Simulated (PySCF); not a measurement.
**PBE0/cc-pVDZ run of C4H4 (1-buten-3-yne)**

What is the energy change on altering one bond length of C4H4 (1-buten-3-yne) at PBE0/cc-pVDZ? The job is set up through a Python script.

The results are computed with PySCF 2.14.0.

1 further run of the same task is left out (set aside as unsound or not needed).

**The experiment to reproduce.**

NIST CCCBDB quotes, for the gas: dipole moment 0.22 D.

How close the calculation comes is told below.

## 1. The system as given

C4H4: 8 atoms, total charge 0, spin state singlet. SMILES: `C#CC=C`. The shape is that of a PBE0-D4/def2-TZVP optimisation.

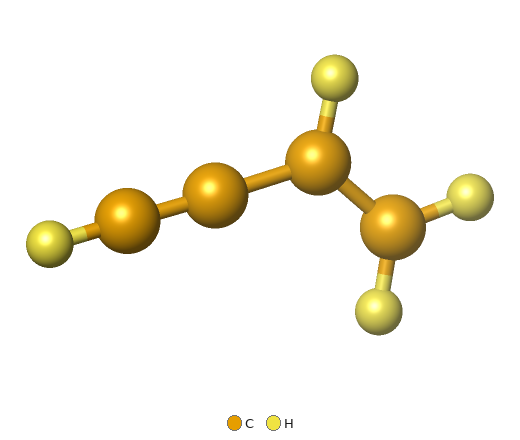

Viewed from a chosen angle; carbon amber, hydrogen yellow.

## 2. A single-point energy at PBE0/cc-pVDZ

calc.py

```python
from pyscf import gto, dft

mol = gto.M(
    atom='''
C   -1.091410   1.580200  -0.894340
C   -0.344360   0.836000  -0.315100
C    0.557310  -0.009980   0.378930
C    0.447630  -1.336260   0.433930
H   -1.757270   2.231190  -1.409380
H    1.379720   0.485740   0.888310
H    1.169620  -1.929270   0.981270
H   -0.361240  -1.857610  -0.063610
''',
    charge=0,
    spin=0,
    basis='cc-pvdz',
    max_memory=1860,
    verbose=4,
)

ks = dft.RKS(mol)
ks.xc = 'pbe0'
ks.grids.level = 5
ks.conv_tol = 1e-10
ks.kernel()
if not ks.converged:
    ks = ks.newton().run(ks.mo_coeff, ks.mo_occ)

etot = ks.e_tot
print(f'total energy: {etot:.8f} hartree')
```

On the command line:

```sh
$ OMP_NUM_THREADS=1 python calc.py
```

Log:

```text
PySCF version 2.14.0

[INPUT] num. atoms = 8
[INPUT] num. electrons = 28
[INPUT] charge = 0
[INPUT] spin (= nelec alpha-beta = 2S) = 0
[INPUT] symmetry False subgroup None
[INPUT] Mole.unit = angstrom
[INPUT] Symbol           X                Y                Z      unit          X                Y                Z       unit  Magmom
[INPUT]  1 C     -1.091410000000   1.580200000000  -0.894340000000 AA   -2.062465989612   2.986145222038  -1.690057662244 Bohr   0.0
[INPUT]  2 C     -0.344360000000   0.836000000000  -0.315100000000 AA   -0.650746088255   1.579811040136  -0.595452701850 Bohr   0.0
[INPUT]  3 C      0.557310000000  -0.009980000000   0.378930000000 AA    1.053163266481  -0.018859466723   0.716073920381 Bohr   0.0
[INPUT]  4 C      0.447630000000  -1.336260000000   0.433930000000 AA    0.845898105139  -2.525165431211   0.820008857233 Bohr   0.0
[INPUT]  5 H     -1.757270000000   2.231190000000  -1.409380000000 AA   -3.320759026914   4.216338031868  -2.663342205440 Bohr   0.0
[INPUT]  6 H      1.379720000000   0.485740000000   0.888310000000 AA    2.607292928585   0.917915567746   1.678662613712 Bohr   0.0
[INPUT]  7 H      1.169620000000  -1.929270000000   0.981270000000 AA    2.210261469814  -3.645791920340   1.854331554252 Bohr   0.0
[INPUT]  8 H     -0.361240000000  -1.857610000000  -0.063610000000 AA   -0.682644665238  -3.510374146253  -0.120205478784 Bohr   0.0

nuclear repulsion = 90.4501758378868
number of shells = 32
number of NR pGTOs = 132
number of NR cGTOs = 76
basis = cc-pvdz
ecp = {}

******** <class 'pyscf.dft.rks.RKS'> ********
method = RKS
initial guess = minao
damping factor = 0
level_shift factor = 0
DIIS = <class 'pyscf.scf.diis.CDIIS'>
diis_start_cycle = 1
diis_space = 8
diis_damp = 0
SCF conv_tol = 1e-10
SCF conv_tol_grad = None
SCF max_cycles = 50
direct_scf = True
direct_scf_tol = 1e-13
XC library pyscf.dft.libxc version 7.0.0
    S. Lehtola, C. Steigemann, M. J.T. Oliveira, and M. A.L. Marques.,  SoftwareX 7, 1–5 (2018)
XC functionals = pbe0
radial grids:
    Treutler-Ahlrichs [JCP 102, 346 (1995); DOI:10.1063/1.469408] (M4) radial grids

becke partition: Becke, JCP 88, 2547 (1988); DOI:10.1063/1.454033
pruning grids: <function nwchem_prune>
grids dens level: 5
symmetrized grids: False
atomic radii adjust function: <function treutler_atomic_radii_adjust>
small_rho_cutoff = 0
Set gradient conv threshold to 1e-05
Initial guess from minao.
tot grids = 266072
init E= -154.997454903957
  HOMO = -0.296519234784107  LUMO = -0.10385267269309  gap/eV = 5.24272
cycle= 1 E= -154.521341581433  delta_E= 0.476  |g|= 0.289  |ddm|= 3.06
  HOMO = -0.213084665713267  LUMO = 0.00658061908486873  gap/eV = 5.97740
cycle= 2 E= -154.531096046818  delta_E= -0.00975  |g|= 0.225  |ddm|= 0.567
  HOMO = -0.26070158864149  LUMO = -0.0288086103710472  gap/eV = 6.31013
cycle= 3 E= -154.545690563279  delta_E= -0.0146  |g|= 0.0219  |ddm|= 0.241
  HOMO = -0.25967671744348  LUMO = -0.0271851285711597  gap/eV = 6.32642
cycle= 4 E= -154.54570612547  delta_E= -1.56e-05  |g|= 0.0202  |ddm|= 0.034
  HOMO = -0.259291149858168  LUMO = -0.0272259726598301  gap/eV = 6.31482
cycle= 5 E= -154.545809977592  delta_E= -0.000104  |g|= 0.00487  |ddm|= 0.0204
  HOMO = -0.25926461364965  LUMO = -0.0270121966311807  gap/eV = 6.31991
cycle= 6 E= -154.545815677562  delta_E= -5.7e-06  |g|= 0.00217  |ddm|= 0.00539
  HOMO = -0.25934022793747  LUMO = -0.0270992084455419  gap/eV = 6.31960
cycle= 7 E= -154.545816847068  delta_E= -1.17e-06  |g|= 0.000451  |ddm|= 0.00184
  HOMO = -0.25934739149921  LUMO = -0.0271212869284425  gap/eV = 6.31919
cycle= 8 E= -154.545816902123  delta_E= -5.51e-08  |g|= 6.54e-05  |ddm|= 0.000452
  HOMO = -0.259344678293609  LUMO = -0.0271158496436441  gap/eV = 6.31927
cycle= 9 E= -154.545816903284  delta_E= -1.16e-09  |g|= 1.33e-05  |ddm|= 7.7e-05
  HOMO = -0.259343873908363  LUMO = -0.0271148828876675  gap/eV = 6.31927
cycle= 10 E= -154.545816903344  delta_E= -6.03e-11  |g|= 1.32e-06  |ddm|= 1.92e-05
  HOMO = -0.259343863751158  LUMO = -0.0271147587392888  gap/eV = 6.31928
Extra cycle  E= -154.545816903344  delta_E= 2.27e-13  |g|= 9.79e-07  |ddm|= 3.16e-06
converged SCF energy = -154.545816903344
total energy: -154.54581690 hartree
```

It took 13 s on 1 thread of Arm Neoverse V2, shared host; peak memory 0.38 GiB.

## 3. The distorted shape

job.py

```python
from pyscf import gto, dft

mol = gto.Mole()
mol.atom = [
    ('C', (-0.991517, 1.482537, -0.817073)),
    ('C', (-0.244467, 0.738337, -0.237833)),
    ('C', (0.657203, -0.107643, 0.456197)),
    ('C', (0.547523, -1.433923, 0.511197)),
    ('H', (-1.757270, 2.231190, -1.409380)),
    ('H', (1.479613, 0.388077, 0.965577)),
    ('H', (1.269513, -2.026933, 1.058537)),
    ('H', (-0.261347, -1.955273, 0.013657)),
]
mol.max_memory = 1860
mol.charge = 0
mol.verbose = 3
mol.basis = 'cc-pvdz'
mol.spin = 0
mol.build()

mf = dft.RKS(mol)
mf.xc = 'pbe0'
mf.conv_tol = 1e-10
mf.grids.level = 5
mf.kernel()
if not mf.converged:
    mf = mf.newton().run(mf.mo_coeff, mf.mo_occ)

energy = mf.e_tot
print(f'total energy: {energy:.8f} hartree')
```

On the command line:

```sh
$ OMP_NUM_THREADS=1 python job.py
```

Log:

```text
converged SCF energy = -154.532776530894
total energy: -154.53277653 hartree
```

Wall time 13 s (1 thread of Arm Neoverse V2, shared host); peak memory 0.38 GiB.

## 4. Outcome

At PBE0/cc-pVDZ:

| quantity | value |
| --- | --- |
| first shape: total energy | -154.54582 Eh |
| first shape: dipole moment | 0.39 D |
| first shape: HOMO energy | -7.06 eV |
| first shape: LUMO energy | -0.74 eV |
| first shape: HOMO–LUMO gap | 6.32 eV |
| distorted shape: total energy | -154.53278 Eh |
| distorted shape: dipole moment | 0.21 D |
| distorted shape: HOMO energy | -7.03 eV |
| distorted shape: LUMO energy | -0.70 eV |
| distorted shape: HOMO–LUMO gap | 6.33 eV |
| energy change with the C1–H5 bond stretched from 1.064 to 1.224 Å | 0.355 eV |

**Reading.** With the C1–H5 bond stretched from 1.064 to 1.224 Å the energy rises by 0.35 eV (34.2 kJ/mol). The first shape isn't relaxed at this level, so the change isn't measured from a minimum. Experiment gives 0.22 D for the dipole moment (NIST CCCBDB), so the computed value is 0.17 D (77 %) too high.
